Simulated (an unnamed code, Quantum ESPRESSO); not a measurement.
# GaN (Fm-3m): what a setting does to the phonons, part 4 of 4

Wanted: convergence of the phonon frequencies of GaN (Fm-3m).

Quantum ESPRESSO 7.5; DFT LDA, scalar-relativistic, plane waves, GBRV ultrasoft pseudopotentials.

So far. Step 14 (Zone-centre response, degauss 0.02 Ry): The highest optical mode lies at 261.5 cm⁻¹, +0.2 from the run before. Step 19 (The series together: degauss): The optical modes lie up to 4.1 cm⁻¹ from the reference run of the series, and 0.00 cm⁻¹ in the run next to it. These are the frequencies of ph.x before the sum rule. The relaxed cell has a = 4.184 Å (conventional setting).

## (26) Ground state, cutoff 36 Ry

Contents of scf.in:

```
 &control
    calculation='scf',
    prefix='x',
    outdir='./tmp',
    pseudo_dir='./pseudo',
    tprnfor=.true.,
    tstress=.true.,
 /
 &system
    ibrav=0,
    nat=2,
    ntyp=2,
    ecutwfc=36.0,
    ecutrho=216.0,
    occupations='smearing',
    smearing='gaussian',
    degauss=0.002,
 /
 &electrons
    conv_thr=1.0d-12,
    mixing_beta=0.7,
    electron_maxstep=100,
 /
ATOMIC_SPECIES
 Ga     69.7230  Ga.upf
 N      14.0070  N.upf
CELL_PARAMETERS angstrom
    -2.091751626    0.000000000    2.091751626
     0.000000000    2.091751626    2.091751626
    -2.091751626    2.091751626    0.000000000
ATOMIC_POSITIONS crystal
 Ga     0.000000000   0.000000000   0.000000000
 N      0.500000000   0.500000000   0.500000000
K_POINTS automatic
 12 12 12 0 0 0
```

On the command line:

```
$ OMP_NUM_THREADS=1 mpirun -n 4 pw.x -nk 4 -in scf.in > scf.out
```

Output:

```text
[banners, grids, parts of the stress and lines that vanish by symmetry left out]
[banner, memory and clock lines left out]
Program PWSCF v.7.5

[...]
kinetic-energy cutoff     =      36.0000  Ry
     charge density cutoff     =     216.0000  Ry
     scf convergence threshold =      1.0E-12
[...]
Exchange-correlation= SLA  PZ   NOGX NOGC
                           (   1   1   0   0   0   0   0)
[...]
48 Sym. Ops., with inversion, found
[...]
number of k points=    72  Gaussian smearing, width (Ry)=  0.0020
[...]
End of self-consistent calculation
[...]
the Fermi energy is    15.0698 ev
!    total energy              =    -435.14836533 Ry
[...]
convergence has been achieved in  12 iterations
[...]
atom    1 type  1   force =    -0.00000000   -0.00000000   -0.00000000
     atom    2 type  2   force =    -0.00000000   -0.00000000    0.00000000
     Total force =     0.000000     Total SCF correction =     0.000000
[...]
total   stress  (Ry/bohr**3)                   (kbar)     P=       -0.15
[...]
XML data file, charge density, pseudopotentials, collected wavefunctions
```

## (27) Zone-centre response, cutoff 36 Ry

It starts from a fresh copy of the ground state of step 26.

Contents of ph.in:

```
phonons
 &inputph
    prefix='x',
    outdir='./tmp',
    fildyn='s.dyn',
    tr2_ph=1.0d-18,
    alpha_mix(1)=0.4,
    nmix_ph=8,
 /
0.000000000 0.000000000 0.000000000
```

On the command line:

```
$ OMP_NUM_THREADS=1 mpirun -n 4 ph.x -nk 4 -in ph.in > ph.out
```

Output:

```text
[banners, grids, parts of the stress and lines that vanish by symmetry left out]
[banner, memory and clock lines left out]
Program PHONON v.7.5

[...]
Exchange-correlation= PZ
                           (   1   1   0   0   0   0   0)
[...]
kinetic-energy cut-off    =      36.0000  Ry
     charge density cut-off    =     216.0000  Ry
     convergence threshold     =      1.0E-18
[...]
Exchange-correlation= PZ
                           (   1   1   0   0   0   0   0)
[...]
q = (   0.0000000   0.0000000   0.0000000 )
     49 Sym.Ops. (with q -> -q+G )
     G cutoff =  170.9787  (   6615 G-vectors)     FFT grid: ( 27, 27, 27)
     G cutoff =  113.9858  (   3647 G-vectors)  smooth grid: ( 24, 24, 24)
     number of k points=    72  Gaussian smearing, width (Ry)=  0.0020
[...]
Mode symmetry, O_h (m-3m)  point group:
[...]
Representation #   1 modes #   1   2   3
[...]
End of self-consistent calculation
     Convergence has been achieved
     Representation #   2 modes #   4   5   6
[...]
End of self-consistent calculation
     Convergence has been achieved
[...]
q = (    0.000000000   0.000000000   0.000000000 )
[...]
freq (    1) =      -0.341208 [THz] =     -11.381490 [cm-1]
     freq (    2) =      -0.341208 [THz] =     -11.381490 [cm-1]
     freq (    3) =      -0.341208 [THz] =     -11.381490 [cm-1]
     freq (    4) =       7.811767 [THz] =     260.572515 [cm-1]
     freq (    5) =       7.811767 [THz] =     260.572515 [cm-1]
     freq (    6) =       7.811767 [THz] =     260.572515 [cm-1]
[...]
Mode symmetry, O_h (m-3m)  point group:
     freq (   1-   3) =        -11.4  [cm-1]   --> T_1u G_15  G_4- I
     freq (   4-   6) =        260.6  [cm-1]   --> T_1u G_15  G_4- I
```

The highest optical mode lies at 260.6 cm⁻¹, -2.0 from the run before.

## (28) Linear response at Γ, cutoff 45 Ry

It starts from a fresh copy of the ground state of step 4.

ph.in is that of step 27.

Output:

```text
[banners, grids, parts of the stress and lines that vanish by symmetry left out]
[banner, memory and clock lines left out]
Program PHONON v.7.5

[...]
Exchange-correlation= PZ
                           (   1   1   0   0   0   0   0)
[...]
kinetic-energy cut-off    =      45.0000  Ry
     charge density cut-off    =     270.0000  Ry
     convergence threshold     =      1.0E-18
[...]
Exchange-correlation= PZ
                           (   1   1   0   0   0   0   0)
[...]
q = (   0.0000000   0.0000000   0.0000000 )
     49 Sym.Ops. (with q -> -q+G )
     G cutoff =  213.7234  (   9305 G-vectors)     FFT grid: ( 30, 30, 30)
     G cutoff =  142.4822  (   5029 G-vectors)  smooth grid: ( 24, 24, 24)
     number of k points=    72  Gaussian smearing, width (Ry)=  0.0020
[...]
Mode symmetry, O_h (m-3m)  point group:
[...]
Representation #   1 modes #   1   2   3
[...]
End of self-consistent calculation
     Convergence has been achieved
     Representation #   2 modes #   4   5   6
[...]
End of self-consistent calculation
     Convergence has been achieved
[...]
q = (    0.000000000   0.000000000   0.000000000 )
[...]
freq (    1) =      -0.301970 [THz] =     -10.072636 [cm-1]
     freq (    2) =      -0.301970 [THz] =     -10.072636 [cm-1]
     freq (    3) =      -0.301970 [THz] =     -10.072636 [cm-1]
     freq (    4) =       7.835119 [THz] =     261.351440 [cm-1]
     freq (    5) =       7.835119 [THz] =     261.351440 [cm-1]
     freq (    6) =       7.835119 [THz] =     261.351440 [cm-1]
[...]
Mode symmetry, O_h (m-3m)  point group:
     freq (   1-   3) =        -10.1  [cm-1]   --> T_1u G_15  G_4- I
     freq (   4-   6) =        261.4  [cm-1]   --> T_1u G_15  G_4- I
```

The highest optical mode lies at 261.4 cm⁻¹, +0.8 from the run before.

## (29) Self-consistent run for the response, cutoff 56 Ry

Changes to scf.in since step 26:

```diff
@@ -12,4 +12,4 @@
     ntyp=2,
-    ecutwfc=36.0,
-    ecutrho=216.0,
+    ecutwfc=56.0,
+    ecutrho=336.0,
     occupations='smearing',
```

On the command line:

```
$ OMP_NUM_THREADS=1 mpirun -n 4 pw.x -nk 4 -in scf.in > scf.out
```

Output:

```text
[banners, grids, parts of the stress and lines that vanish by symmetry left out]
[banner, memory and clock lines left out]
Program PWSCF v.7.5

[...]
kinetic-energy cutoff     =      56.0000  Ry
     charge density cutoff     =     336.0000  Ry
     scf convergence threshold =      1.0E-12
[...]
Exchange-correlation= SLA  PZ   NOGX NOGC
                           (   1   1   0   0   0   0   0)
[...]
48 Sym. Ops., with inversion, found
[...]
number of k points=    72  Gaussian smearing, width (Ry)=  0.0020
[...]
End of self-consistent calculation
[...]
the Fermi energy is    15.0629 ev
!    total energy              =    -435.15304683 Ry
[...]
convergence has been achieved in  12 iterations
[...]
atom    1 type  1   force =     0.00000000   -0.00000000   -0.00000000
     atom    2 type  2   force =     0.00000000    0.00000000    0.00000000
     Total force =     0.000000     Total SCF correction =     0.000000
[...]
total   stress  (Ry/bohr**3)                   (kbar)     P=        6.32
[...]
XML data file, charge density, pseudopotentials, collected wavefunctions
```

## (30) Zone-centre response, cutoff 56 Ry

It starts from a fresh copy of the ground state of step 29.

ph.in is that of step 28.

On the command line:

```
$ OMP_NUM_THREADS=1 mpirun -n 4 ph.x -nk 4 -in ph.in > ph.out
```

Output:

```text
[banners, grids, parts of the stress and lines that vanish by symmetry left out]
[banner, memory and clock lines left out]
Program PHONON v.7.5

[...]
Exchange-correlation= PZ
                           (   1   1   0   0   0   0   0)
[...]
kinetic-energy cut-off    =      56.0000  Ry
     charge density cut-off    =     336.0000  Ry
     convergence threshold     =      1.0E-18
[...]
Exchange-correlation= PZ
                           (   1   1   0   0   0   0   0)
[...]
q = (   0.0000000   0.0000000   0.0000000 )
     49 Sym.Ops. (with q -> -q+G )
     G cutoff =  265.9668  (  12891 G-vectors)     FFT grid: ( 36, 36, 36)
     G cutoff =  177.3112  (   6879 G-vectors)  smooth grid: ( 27, 27, 27)
     number of k points=    72  Gaussian smearing, width (Ry)=  0.0020
[...]
Mode symmetry, O_h (m-3m)  point group:
[...]
Representation #   1 modes #   1   2   3
[...]
End of self-consistent calculation
     Convergence has been achieved
     Representation #   2 modes #   4   5   6
[...]
End of self-consistent calculation
     Convergence has been achieved
[...]
q = (    0.000000000   0.000000000   0.000000000 )
[...]
freq (    1) =      -0.267236 [THz] =      -8.914036 [cm-1]
     freq (    2) =      -0.267236 [THz] =      -8.914036 [cm-1]
     freq (    3) =      -0.267236 [THz] =      -8.914036 [cm-1]
     freq (    4) =       7.831780 [THz] =     261.240062 [cm-1]
     freq (    5) =       7.831780 [THz] =     261.240062 [cm-1]
     freq (    6) =       7.831780 [THz] =     261.240062 [cm-1]
[...]
Mode symmetry, O_h (m-3m)  point group:
     freq (   1-   3) =         -8.9  [cm-1]   --> T_1u G_15  G_4- I
     freq (   4-   6) =        261.2  [cm-1]   --> T_1u G_15  G_4- I
```

The highest optical mode lies at 261.2 cm⁻¹, -0.1 from the run before.

## (31) The series together: ecutwfc

No sum rule. Series, by row:

```csv
ecutwfc (Ry),mode 1 (cm⁻¹),mode 2 (cm⁻¹),mode 3 (cm⁻¹),mode 4 (cm⁻¹),mode 5 (cm⁻¹),mode 6 (cm⁻¹),pressure (GPa)
16,-3.42,-3.42,-3.42,451.5,451.5,451.5,-1658
22,8.46,8.46,8.46,212.9,212.9,212.9,-250.4
29,-3.28,-3.28,-3.28,262.6,262.6,262.6,-18.98
36,-11.38,-11.38,-11.38,260.6,260.6,260.6,-0.01
45,-10.07,-10.07,-10.07,261.4,261.4,261.4,-0.2
56,-8.91,-8.91,-8.91,261.2,261.2,261.2,0.63
```

Shifts of the modes along the series. Frequency less that of the tightest run, optical mode 1 against ecutwfc:

```
ecutwfc (Ry)  frequency less that of the tightest run, optical mode 1 (cm⁻¹)
        16.0                                                             190
        22.0                                                           -48.4
        29.0                                                            1.35
        36.0                                                           -0.67
        45.0                                                            0.11
        56.0                                                               0
```

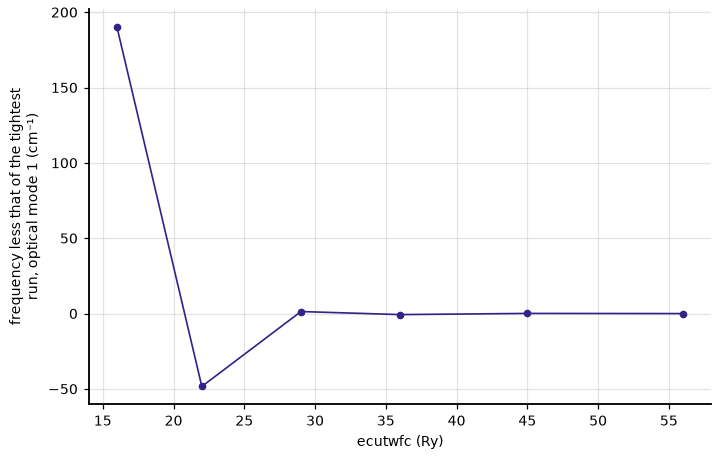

Frequency less that of the tightest run, optical mode 1, plotted against ecutwfc.

The loosest runs are far off; in its optical modes the run next to the reference lies 0.11 cm⁻¹ from it.

## (32) The same in the unnamed code

The same cell goes through another code, with its own cutoff. The potentials differ. Its k mesh is centred on Γ.

This step: DFT LDA, scalar-relativistic, plane waves, PseudoDojo norm-conserving pseudopotentials (unnamed code).

Contents of input.yaml:

```yaml
crystal:
  lattice:
    - [-2.091751626, 0.0, 2.091751626]
    - [0.0, 2.091751626, 2.091751626]
    - [-2.091751626, 2.091751626, 0.0]
  atoms:
    - { symbol: Ga, position: [0.0, 0.0, 0.0] }
    - { symbol: "N", position: [0.5, 0.5, 0.5] }
kpoints:
  mp_grid: { grid: [12, 12, 12] }
hamiltonian:
  xc: lda
  pseudopotentials: { kind: nc, accuracy: standard }
scf:
  occupations: { method: fixed }
output:
  eigenvalues: true
phonons:
  method: dfpt
```

On the command line:

```
$ dft run input.yaml --threads 4 --pin off --max-ram 8192MiB --backend cpu --events-out ev --progress --plain --runs-dir out
```

Output:

```text
Engine: dft, aarch64-unknown-linux-gnu
Pseudopotentials: kind: nc
Pseudopotential: Ga, nc, valence charge 13, recommended cutoff 1088.45545 eV (normal), Ga.nc.paw (PseudoDojo's, or run here from an input of PseudoDojo's; its table is named by hamiltonian.pseudopotentials.accuracy)
Pseudopotential: N, nc, valence charge 5, recommended cutoff 1142.878222 eV (normal), N.nc.paw (PseudoDojo's, or run here from an input of PseudoDojo's; its table is named by hamiltonian.pseudopotentials.accuracy)
Functional definition: SPW92
  exchange = slater_x
  correlation = pw_c
Crystal: 2 atoms, lattice volume = 18.305 Å³
Basis set: ecut = 1142.878222 eV, 1639 PW (Γ), exchange–correlation on 72×72×72 points (8 copies of the dense FFT grid, shifted against one another)
Bands: 13, of which v1, the nominal top of the filled ones, is band 9 counted from 1 (8 counted from 0)
Symmetry: 48 space group operations
k-points: 163 of 1728 (irreducible under 8 space group operations, time reversal used)
Non-local potential: Ga, projectors of the file, l = 0: 2, l = 1: 2, l = 2: 2
Non-local potential: N, projectors of the file, l = 0: 2, l = 1: 2
Initial density: superposition of atomic densities (chi_scale 0.1, normalization cell, long waves kept (reshape's long-wave potential 0.00 eV rms))
Initial wavefunctions: pseudopotential atomic-orbital guess
Functional: x = slater, c = lda
SCF iter   1: F=—  HF=-2360.815002 eV  |F-HF|=—  |Δ(HF+E_count)|=         —  Δρ=9.19e-2  dr2=1.50e0  ethr=3.10e-3  ⟨swp⟩=4.7  Hψ=10244  notcnv=0  defer=287
preconditioner: auto → none  [insulator: Δε(μ)=1.754 eV  Ē_g=19.552 eV  n_scr=8 (ndim 8)  ℏωp=36.8 eV  f_vac=0.000  ε∞_Penn≈4.5]
SCF iter   2: F=—  HF=-2360.451243 eV  |F-HF|=—  |Δ(HF+E_count)|=   3.64e-1  Δρ=4.89e-2  dr2=2.47e-1  ethr=3.10e-3  ⟨swp⟩=2.1  Hψ=4366  notcnv=0  defer=244
SCF iter   3: F=—  HF=-2360.383859 eV  |F-HF|=—  |Δ(HF+E_count)|=   6.74e-2  Δρ=1.59e-2  dr2=1.89e-2  ethr=1.37e-3  ⟨swp⟩=2.1  Hψ=3070  notcnv=0  defer=319
SCF iter   4: F=—  HF=-2360.380270 eV  |F-HF|=—  |Δ(HF+E_count)|=   3.59e-3  Δρ=2.30e-3  dr2=3.32e-4  ethr=1.05e-4  ⟨swp⟩=2.0  Hψ=2601  notcnv=0  defer=320
SCF iter   5: F=—  HF=-2360.380248 eV  |F-HF|=—  |Δ(HF+E_count)|=   2.17e-5  Δρ=2.43e-4  dr2=2.41e-6  ethr=1.84e-6  ⟨swp⟩=2.5  Hψ=3445  notcnv=0  defer=318
SCF iter   6: F=—  HF=-2360.380251 eV  |F-HF|=—  |Δ(HF+E_count)|=   3.12e-6  Δρ=6.73e-5  dr2=3.14e-7  ethr=1.34e-8  ⟨swp⟩=2.1  Hψ=3448  notcnv=0  defer=41
SCF iter   7: F=—  HF=-2360.380249 eV  |F-HF|=—  |Δ(HF+E_count)|=   2.40e-6  Δρ=9.91e-6  dr2=7.18e-9  ethr=1.75e-9  ⟨swp⟩=2.7  Hψ=3712  notcnv=0
SCF iter   8: F=-2360.380249 eV  HF=-2360.380249 eV  |F-HF|=4.00e-11  |Δ(HF+E_count)|=   2.34e-9  Δρ=9.40e-7  dr2=5.84e-11  ethr=1.00e-12  ⟨swp⟩=6.3  Hψ=14351  notcnv=0
SCF 1 converged in 8 iterations: F = -2360.380249 eV  dr2 = 5.84e-11
DFPT response loops at Γ: preconditioner auto → none (the input reference at scf.mixing.eps_inf says where Resta's filter doesn't serve); β = 0.50; Broyden in place of MSR1
SCF converged after 8 iterations
Free energy (F): -2360.380249 eV
Harris-Foulkes:  -2360.380249 eV  (|F-HF|=4.00e-11)
Internal energy: -2360.380249 eV  (E = F + TS)
E sigma→0 (E₀):  -2360.380249 eV
Fermi energy:    14.577190 eV
--- Per-component energies (eV) ---
  E_band       = 70.223107
  E_kinetic    = 1911.716925
  E_local      = -1248.644373  (includes V_loc(G=0)·N_el)
  E_nonlocal   = -1075.171886
  E_hartree    = 471.770508
  E_xc         = -645.475882
  E_vxc        = -461.218418  (∫ρ·V_xc dr)
  E_ewald      = -1774.575541
  E_smearing   = -0.000000  (= −TS)
  E_closure    = 0.000000  (closes the sum)
  Σ components = -2360.380249   (vs F -2360.380249, Δ=0.00e0)
--- Band table (eV; the first three rows and the last of 163) ---
  k-point 0: bands = [... 5 lower, 0.4506, 14.0194, 14.0194, 14.0194, 17.2283, 29.3705, 29.3705, 29.3705]
  k-point 1: bands = [... 5 lower, 0.4398, 13.1797, 14.0367, 14.0367, 17.9013, 27.3756, 28.8269, 28.8269]
  k-point 2: bands = [... 5 lower, 0.4356, 11.5417, 14.0890, 14.0890, 18.9880, 25.4505, 27.4091, 27.4091]
  k-point 162: bands = [... 5 lower, 3.7124, 7.1664, 11.3904, 11.3904, 15.1734, 22.3999, 26.6498, 29.2279]
--- Phonons (Γ-DFPT): 2 representative perturbations + reference, on 163 of 1728 k-points (Σ response iterations 6) ---
  k mesh reduced under 8 symmetry operations, with k and −k counted as one. Each operation leaves every solved perturbation unchanged. A smaller set is not used because it would not reduce the number of displacements times k-points to solve
  ASR residual: 8.112e-4 → 0.000e0 eV/Å²; symmetrization residual: 1.683e-6 eV/Å²
  ASR residual per site (eV/Å²): 8.11e-4 7.85e-4
  Γ frequencies (cm⁻¹): 0.00 0.00 0.00 245.07 245.07 245.07
  non-analytic LO–TO correction: not included (Born effective charges unavailable; polar crystals: no LO–TO splitting at Γ)
```

Elapsed: 9.3 s, on 4 threads; peak memory 0.62 GiB.

Numbers from this step:

| Quantity | Value |
| --- | --- |
| gap on the k-mesh | 0.5963 eV |
| sum-rule residual before enforcement | 8.11e-4 eV/Å² |
| highest optical zone-centre mode (no LO-TO term) | 245.1 cm⁻¹ |
| lowest optical zone-centre mode | 245.1 cm⁻¹ |

## (33) Side by side: QE GBRV and the unnamed code, PseudoDojo

Numbers from this step:

```
root-mean-square difference : 16.46 cm⁻¹
largest difference          : 16.46 cm⁻¹
```

Frequencies side by side, by row:

```csv
q (reciprocal lattice),mode,QE GBRV (cm⁻¹),"unnamed code, PseudoDojo (cm⁻¹)"
0 0 0,1,0,0
0 0 0,2,0,0
0 0 0,3,0,0
0 0 0,4,261.5,245.1
0 0 0,5,261.5,245.1
0 0 0,6,261.5,245.1
```

At the zone centre the largest difference (acoustic modes at Γ apart) is 6 % of the highest mode.

## (34) Summary of results

| Property | Result |
| --- | --- |
| space group after relaxation | Fm-3m |
| volume per atom | 9.15 Å³ |
| gap on the k-mesh | 0.573 eV |
| highest optical zone-centre mode (no LO-TO term) | 261.5 cm⁻¹ |
| imaginary optical modes at the zone centre (no q mesh in this session) | none |
| shift between the two narrowest values of degauss | 0 cm⁻¹ |
| shift between the two tightest values of ecutwfc | 0.11 cm⁻¹ |
| largest difference from the unnamed code, PseudoDojo | 16.5 cm⁻¹ |

In words: The step to the tightest ecutwfc moves no mode (acoustic ones at Γ apart) by more than 0.15 cm⁻¹, and from ecutwfc 36 Ry on these modes hold within 1 cm⁻¹ of the tightest run. Over the series in ecutwfc the highest listed mode runs from 212.9 to 451.5 cm⁻¹. The narrowest two smearings differ by 0.0 cm⁻¹ on this fixed k mesh; smearing and mesh have to be converged together. Over the series in degauss the highest listed mode runs from 261.4 to 265.5 cm⁻¹. At the LDA level the optical modes of GaN (Fm-3m) at the zone centre lie at 262 cm⁻¹. A gap of 0.57 eV stands on the final mesh although smearing was kept, so ε∞, Born charges and the LO-TO term are missing. QE GBRV and the unnamed code, PseudoDojo differ by 16.5 cm⁻¹ in the root mean square and by 16.5 cm⁻¹ at most, 6.3 % of the highest mode compared (acoustic modes at Γ left out); the two use different potentials, and the cell was not relaxed for the second set. These are harmonic frequencies at zero temperature: anharmonic shifts and linewidths and thermal expansion are left out. The LDA runs differ in the fit of the correlation energy, Perdew-Zunger in some and Perdew-Wang in others. The structure comes from a database and need not be the phase that is stable at ambient conditions.

[Host names and launcher messages were left out of these logs when they were recorded.]

[Logs are printed without paths, hosts, clocks, repeated set-up lines and the standing remarks that a program may print on its own settings, such as how far it seeks lower states.]

[Hosts, paths, dates, database ids (printed as entryN), source tags and the programs' standing remarks are cut or masked in the printed files.]
